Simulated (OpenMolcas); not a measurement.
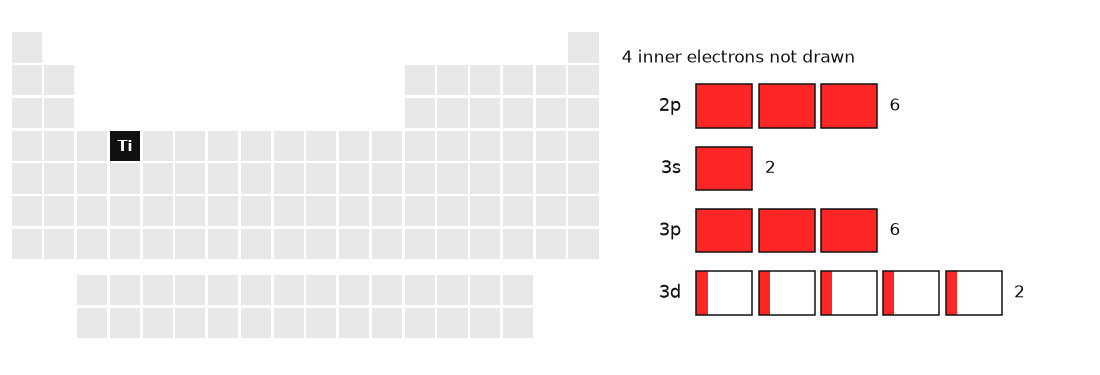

**Figure 1.** Left, the place of titanium in the periodic table; right, the outer shells of the leading configuration of the lowest level: a box for each of the 2l + 1 orbitals, shaded by the share of the shell that is filled, with the electron count at the right.

**Ti²⁺: multiconfigurational calculation**

Ti²⁺, among 6 point charges of −1 e at 1.77 Å, octahedron (Oh), whose field is part of the energies. Computed at this level: state-averaged CASSCF, active space 2 electrons in the shell 3d, basis ANO-RCC-VDZP, DKH2 scalar Hamiltonian, spin-orbit coupling by RASSI with atomic mean-field integrals (OpenMolcas).

### Input file
```
&GATEWAY
Coord
1

Ti 0.0 0.0 0.0
Basis=ANO-RCC-VDZP
Group=XYZ
NoMove
AngMom=0.0 0.0 0.0
AMFI
XField
3 Angstrom 0
1.770000 0.000000 0.000000 -1.000000
0.000000 1.770000 0.000000 -1.000000
0.000000 0.000000 1.770000 -1.000000
&SEWARD
&RASSCF
FileOrb=start.orb
Symmetry=1
Spin=3
nActEl=2 0 0
Inactive=3 6
Ras2=5 0
CIRoot=10 10 1
SDav=10
CIMx=300
Iter=120 100
PrWF=0.3
OrbListing=Nothing
MaxOrb=0
>>> COPY $Project.JobIph JOB001
&RASSCF
FileOrb=start.orb
Symmetry=1
Spin=1
nActEl=2 0 0
Inactive=3 6
Ras2=5 0
CIRoot=15 15 1
SDav=15
CIMx=300
Iter=120 100
PrWF=0.3
OrbListing=Nothing
MaxOrb=0
>>> COPY $Project.JobIph JOB002
&RASSI
NrOfJobIphs=2 10 15
1 2 3 4 5 6 7 8 9 10
1 2 3 4 5 6 7 8 9 10 11 12 13 14 15
IphNames
JOB001
JOB002
EJob
SpinOrbit
DIPRint=1.0
SOCoupling=1000.0
Subsets=2
Property=9
'ANGMOM' 1 'ANGMOM' 2 'ANGMOM' 3 'MLTPL  1' 1 'MLTPL  1' 2 'MLTPL  1' 3
'AMFI' 1 'AMFI' 2 'AMFI' 3
SOProperty=3
'ANGMOM' 1 'ANGMOM' 2 'ANGMOM' 3
```

The file start.orb holds starting orbitals from an earlier step. A driver script formed the levels outside the program, from RASSI's spin-orbit matrix and the active-space energies, averaged over the components of each term or state.

### Output (extracts)
```
--- SEWARD ---
Basis set label: TI.ANO-RCC...5S4P2D1F.

      Electronic valence basis set:
      ------------------
      Associated Effective Charge  22.000000 au
      Associated Actual Charge     22.000000 au
      Nuclear Model: Point charge

      Shell  nPrim  nBasis  Cartesian Spherical Contaminant
         s      21       5        X
         p      15       4        X
         d      10       2                 X
         f       6       1                 X
                  Relativistic Douglas-Kroll-Hess integrals:
                    - DKH order of Hamiltonian: 2
                    - DKH order of Properties : 0
                  Atomic mean-field integrals
--- RASSCF ---
Wave function specifications:
      -----------------------------

      Number of closed shell electrons          18
      Number of electrons in active shells       2
      Max number of holes in RAS1 space          0
      Max nr of electrons in RAS3 space          0
      Number of inactive orbitals                9
      Number of active orbitals                  5
      Number of secondary orbitals              20
      Spin quantum number                      1.0
      State symmetry                             1
Orbital specifications:
      -----------------------

      Symmetry species                           1   2
                                                ag  au
      Frozen orbitals                            0   0
      Inactive orbitals                          3   6
      Active orbitals                            5   0
      RAS1 orbitals                              0   0
      RAS2 orbitals                              5   0
      RAS3 orbitals                              0   0
      Secondary orbitals                         7  13
      Deleted orbitals                           0   0
      Number of basis functions                 15  19
      Number of CSFs                            10
      Number of root(s) required                10
      Iter CI   SX   CI       RASSCF       Energy    max ROT     max BLB   max BLB  Level Ln srch  Step   QN
          iter iter root      energy       change     param      element    value   shift minimum  type update
 Nr of preliminary CI iterations:   1
        1   1    5    0  -855.63669286    0.00E+00  -6.74E-02    4  10 2 -5.40E-02*  0.66   0.00    SX    NO
        2   1    6    0  -855.64510226   -8.41E-03*  2.32E-02    5  11 2  1.63E-02*  0.69   0.00    SX    NO
        3   1    5    0  -855.64624735   -1.15E-03*  1.25E-02    8  15 1  6.39E-03*  0.69   0.00    SX    NO
        4   1    5    0  -855.64652934   -2.82E-04* -6.24E-03    8  15 1  3.17E-03*  0.69   0.00    SX    NO
        5   1    4    0  -855.64660182   -7.25E-05* -6.32E-03    8  15 1  1.59E-03*  0.69   2.03    LS   YES
        6   1    4    0  -855.64662706   -2.52E-05* -2.92E-04    5  11 2 -4.00E-04*  0.69   1.02    QN   YES
        7   1    4    0  -855.64662736   -2.91E-07*  1.97E-04    5  11 2 -1.53E-04*  0.69   1.68    LS   YES
        8   1    4    0  -855.64662741   -5.65E-08* -1.09E-04    6  16 2  5.65E-05   0.69   1.00    QN   YES
        9   1    4    0  -855.64662743   -1.44E-08* -2.64E-05    4   7 2  3.07E-05   0.69   1.33    QN   YES
       10   1    3    0  -855.64662743   -2.12E-09   6.14E-06    6   9 2  9.73E-06   0.69   1.17    QN   YES
      Convergence after 10 iterations
       11   1    3    0  -855.64662743   -1.22E-10   6.14E-06    5   8 2  1.71E-06   0.69   1.17    QN   YES
      Natural orbitals and occupation numbers for root  1
      sym 1:   0.060294   0.939706   0.000000   0.939706   0.060294
      Natural orbitals and occupation numbers for root  2
      sym 1:   0.984148   0.984148  -0.000000   0.015852   0.015852
      Natural orbitals and occupation numbers for root  3
      sym 1:   0.984153   0.015847   0.000000   0.984153   0.015847
::    RASSCF root number  1 Total energy:   -855.69601610
::    RASSCF root number  2 Total energy:   -855.69601610
::    RASSCF root number  3 Total energy:   -855.69601610
::    RASSCF root number  4 Total energy:   -855.65475455
::    RASSCF root number  5 Total energy:   -855.65475455
::    RASSCF root number  6 Total energy:   -855.65475455
::    RASSCF root number  7 Total energy:   -855.60417025
::    RASSCF root number  8 Total energy:   -855.60326403
::    RASSCF root number  9 Total energy:   -855.60326403
::    RASSCF root number 10 Total energy:   -855.60326403
--- RASSCF ---
Wave function specifications:
      -----------------------------

      Number of closed shell electrons          18
      Number of electrons in active shells       2
      Max number of holes in RAS1 space          0
      Max nr of electrons in RAS3 space          0
      Number of inactive orbitals                9
      Number of active orbitals                  5
      Number of secondary orbitals              20
      Spin quantum number                      0.0
      State symmetry                             1
Orbital specifications:
      -----------------------

      Symmetry species                           1   2
                                                ag  au
      Frozen orbitals                            0   0
      Inactive orbitals                          3   6
      Active orbitals                            5   0
      RAS1 orbitals                              0   0
      RAS2 orbitals                              5   0
      RAS3 orbitals                              0   0
      Secondary orbitals                         7  13
      Deleted orbitals                           0   0
      Number of basis functions                 15  19
      Number of CSFs                            15
      Number of root(s) required                15
      Iter CI   SX   CI       RASSCF       Energy    max ROT     max BLB   max BLB  Level Ln srch  Step   QN
          iter iter root      energy       change     param      element    value   shift minimum  type update
 Nr of preliminary CI iterations:   1
        1   1    4    0  -855.59156807    0.00E+00   1.42E-02    8  15 1 -7.27E-03*  0.68   0.00    SX    NO
        2   1    5    0  -855.59228336   -7.15E-04* -5.38E-03    4  12 2 -7.51E-03*  0.67   0.00    SX    NO
        3   1    5    0  -855.59243147   -1.48E-04* -2.72E-03    4  12 2 -3.00E-03*  0.67   0.00    SX    NO
        4   1    5    0  -855.59246810   -3.66E-05*  1.32E-03    4  12 2 -1.49E-03*  0.67   0.00    SX    NO
        5   1    4    0  -855.59247727   -9.18E-06* -1.32E-03    4  12 2 -7.21E-04*  0.67   2.01    LS   YES
        6   1    4    0  -855.59248035   -3.08E-06*  2.62E-05    4   9 2  7.53E-05   0.67   1.01    QN   YES
        7   1    4    0  -855.59248036   -8.89E-09  -2.44E-05    4   9 2  2.75E-05   0.67   1.63    QN   YES
      Convergence after  7 iterations
        8   1    4    0  -855.59248037   -1.75E-09  -2.44E-05    4   9 2 -2.11E-06   0.67   1.63    QN   YES
      Natural orbitals and occupation numbers for root  1
      sym 1:   1.147773   0.708898   0.013209   0.129862   0.000258
      Natural orbitals and occupation numbers for root  2
      sym 1:   0.720508   0.000215   0.125741   1.138734   0.014802
      Natural orbitals and occupation numbers for root  3
      sym 1:   0.004680   0.264649   1.238881   0.001119   0.490670
::    RASSCF root number  1 Total energy:   -855.64611936
::    RASSCF root number  2 Total energy:   -855.64611936
::    RASSCF root number  3 Total energy:   -855.64611936
::    RASSCF root number  4 Total energy:   -855.64461053
::    RASSCF root number  5 Total energy:   -855.64461053
::    RASSCF root number  6 Total energy:   -855.59655055
::    RASSCF root number  7 Total energy:   -855.59362256
::    RASSCF root number  8 Total energy:   -855.59362256
::    RASSCF root number  9 Total energy:   -855.59362256
::    RASSCF root number 10 Total energy:   -855.58182786
::    RASSCF root number 11 Total energy:   -855.58182786
::    RASSCF root number 12 Total energy:   -855.58182786
::    RASSCF root number 13 Total energy:   -855.53984282
::    RASSCF root number 14 Total energy:   -855.53984282
::    RASSCF root number 15 Total energy:   -855.45703889
--- RASSI ---
SPIN-FREE ENERGIES:
  (Shifted by EMIN (a.u.) =       -855.6960161025)

 SF State       Relative EMIN(au)   Rel lowest level(eV)    D:o, cm**(-1)      L_eff

     1             0.0000000000        0.0000000000              0.0000         2.9
     2             0.0000000000        0.0000000000              0.0000         2.9
     3             0.0000000000        0.0000000000              0.0000         2.9
     4             0.0412615535        1.1227840706           9055.8643         3.0
     5             0.0412615535        1.1227840706           9055.8643         3.0
     6             0.0412615535        1.1227840706           9055.8643         3.0
    11             0.0498967396        1.3577594535          10951.0685         2.8
    12             0.0498967396        1.3577594535          10951.0685         2.8
    13             0.0498967396        1.3577594535          10951.0685         2.8
    14             0.0514055678        1.3988167594          11282.2180         3.0
    15             0.0514055678        1.3988167594          11282.2180         3.0
     7             0.0918458523        2.4992529614          20157.8346         3.0
     9             0.0927520742        2.5239125163          20356.7273         1.1
    10             0.0927520742        2.5239125163          20356.7273         1.1
     8             0.0927520742        2.5239125163          20356.7273         1.1
    16             0.0994655539        2.7065956062          21830.1658         3.5
    17             0.1023935452        2.7862703074          22472.7856         3.4
    18             0.1023935452        2.7862703074          22472.7856         3.4
    19             0.1023935452        2.7862703074          22472.7856         3.4
    20             0.1141882469        3.1072204909          25061.4234         4.0
    21             0.1141882469        3.1072204909          25061.4234         4.0
    22             0.1141882469        3.1072204909          25061.4234         4.0
    23             0.1561732810        4.2496914704          34276.0733         3.2
    24             0.1561732810        4.2496914704          34276.0733         3.2
    25             0.2389772093        6.5029011461          52449.4349         1.6
     Dipole printing threshold changed to   1.00000000E+00
Eigenvalues of complex Hamiltonian:
   -----------------------------------
  (Shifted by EMIN (a.u.) =       -855.6960161025)

 SO State       Relative EMIN(au)   Rel lowest level(eV)    D:o, cm**(-1)     J-value

     1            -0.0003777084        0.0000000000              0.0000         2.1
     2            -0.0003777084        0.0000000000              0.0000         2.2
     3            -0.0003647947        0.0003513990              2.8342         2.2
     4            -0.0003647947        0.0003513990              2.8342         2.2
     5            -0.0003647947        0.0003513990              2.8342         2.2
     6             0.0003451909        0.0196710930            158.6581         2.2
     7             0.0003451909        0.0196710930            158.6581         3.1
     8             0.0003451909        0.0196710930            158.6581         3.1
     9             0.0007026023        0.0293967536            237.1008         3.1
    10             0.0410159808        1.1263796663           9084.8647         2.4
    11             0.0410821126        1.1281792046           9099.3789         2.4
    12             0.0410821126        1.1281792046           9099.3789         2.4
    13             0.0410821126        1.1281792046           9099.3789         2.5
    14             0.0413892850        1.1365377894           9166.7955         2.8
    15             0.0413892850        1.1365377894           9166.7955         2.8
    16             0.0413892850        1.1365377894           9166.7955         2.5
    17             0.0413984066        1.1367860025           9168.7975         2.9
    18             0.0413984066        1.1367860025           9168.7975         2.5
    19             0.0499433202        1.3693049470          11044.1892         2.2
    20             0.0499433202        1.3693049470          11044.1892         2.2
    21             0.0499433202        1.3693049470          11044.1892         2.2
    22             0.0513991291        1.4089195254          11363.7023         2.4
    23             0.0513991291        1.4089195254          11363.7023         2.4
    24             0.0918324246        2.5091655466          20237.7850         2.5
    25             0.0918324246        2.5091655466          20237.7850         2.7
    26             0.0918324246        2.5091655466          20237.7850         2.5
    27             0.0922533630        2.5206198627          20330.1703         0.5
    28             0.0925218220        2.5279250035          20389.0902         0.9
    29             0.0925218220        2.5279250035          20389.0902         0.9
    30             0.0925218220        2.5279250035          20389.0902         1.1
    31             0.0929789186        2.5403632378          20489.4113         1.8
    32             0.0929789186        2.5403632378          20489.4113         1.8
    33             0.0929789186        2.5403632378          20489.4113         1.1
    34             0.0929909070        2.5406894588          20492.0425         2.0
    35             0.0929909070        2.5406894588          20492.0425         1.1
    36             0.0994977354        2.7177492779          21920.1262         2.8
    37             0.1024322107        2.7976004191          22564.1691         2.8
    38             0.1024322107        2.7976004191          22564.1691         2.7
    39             0.1024322107        2.7976004191          22564.1691         2.7
    40             0.1141911495        3.1175774453          25144.9579         3.6
    41             0.1141911495        3.1175774453          25144.9579         3.7
Weights of the five most important spin-orbit-free states for each spin-orbit state.

 SO State  Total energy (au)           Spin-free states, spin, and weights
 -------------------------------------------------------------------------------------------------------
    1        -0.000378       3 1.0  0.4103    2 1.0  0.4056    1 1.0  0.1835    6 1.0  0.0002    4 1.0  0.0001
    2        -0.000378       1 1.0  0.4828    2 1.0  0.2607    3 1.0  0.2560    5 1.0  0.0002    4 1.0  0.0002
    3        -0.000365       3 1.0  0.4677    2 1.0  0.3947    1 1.0  0.1374    5 1.0  0.0001    4 1.0  0.0001
    4        -0.000365       1 1.0  0.4867    3 1.0  0.2704    2 1.0  0.2427    6 1.0  0.0001    5 1.0  0.0000
    5        -0.000365       1 1.0  0.3757    2 1.0  0.3624    3 1.0  0.2617    6 1.0  0.0001    4 1.0  0.0001
    6         0.000345       3 1.0  0.4919    2 1.0  0.4886    1 1.0  0.0194    5 1.0  0.0001    4 1.0  0.0001
    7         0.000345       3 1.0  0.4990    1 1.0  0.4892    2 1.0  0.0116    5 1.0  0.0001    6 1.0  0.0001
    8         0.000345       2 1.0  0.4997    1 1.0  0.4913    3 1.0  0.0089    4 1.0  0.0001    6 1.0  0.0001
    9         0.000703       3 1.0  0.3333    1 1.0  0.3333    2 1.0  0.3333   16 0.0  0.0000   10 1.0  0.0000
   10         0.041016       6 1.0  0.3333    5 1.0  0.3333    4 1.0  0.3333    1 1.0  0.0000    2 1.0  0.0000
   11         0.041082       6 1.0  0.4968    5 1.0  0.2900    4 1.0  0.2071   12 0.0  0.0021   13 0.0  0.0019
   12         0.041082       6 1.0  0.4968    4 1.0  0.2901    5 1.0  0.2069   13 0.0  0.0026   12 0.0  0.0018
```

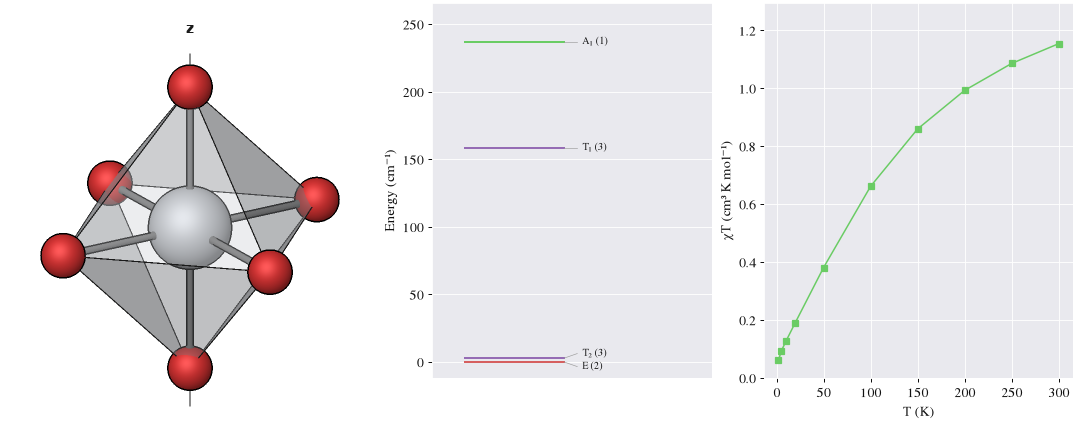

**Figure 2.** Ti²⁺ (3d²) among 6 point charges of −1 e at 1.77 Å, arranged as: octahedron (Oh), with its levels and susceptibility. Labels give the representation in O, Td, D4 or D3 as the site allows (double group for half-integer spin) where it could be assigned and, in brackets, the degeneracy; spin-free states, where drawn, share the zero of the spin-orbit levels. Powder susceptibility by Van Vleck's formula. The ground level is E, doubly degenerate, 100 % from states of spin multiplicity 3. Its principal g values are all close to zero. The next level lies at 2.8 cm⁻¹ (T₂). χT is 0.0606 cm³ K mol⁻¹ at 2 K and 1.15 at 300 K, an effective moment of 3.04 μB.

### Key numbers

```tsv
quantity	value
outcome	converged
energy of the lowest spin-free term	−855.69602 hartree
energy of the lowest spin-orbit level	−855.69639 hartree
largest spread among components of a term	0.0 cm⁻¹
hardware	1 CPU thread, shared host
wall time	5.3 s
```

### Notes

Without dynamic correlation the splittings between terms come out too large, often by 20 to 50 %. Caveats: point charges lack covalency, field too small at true ligand charges.
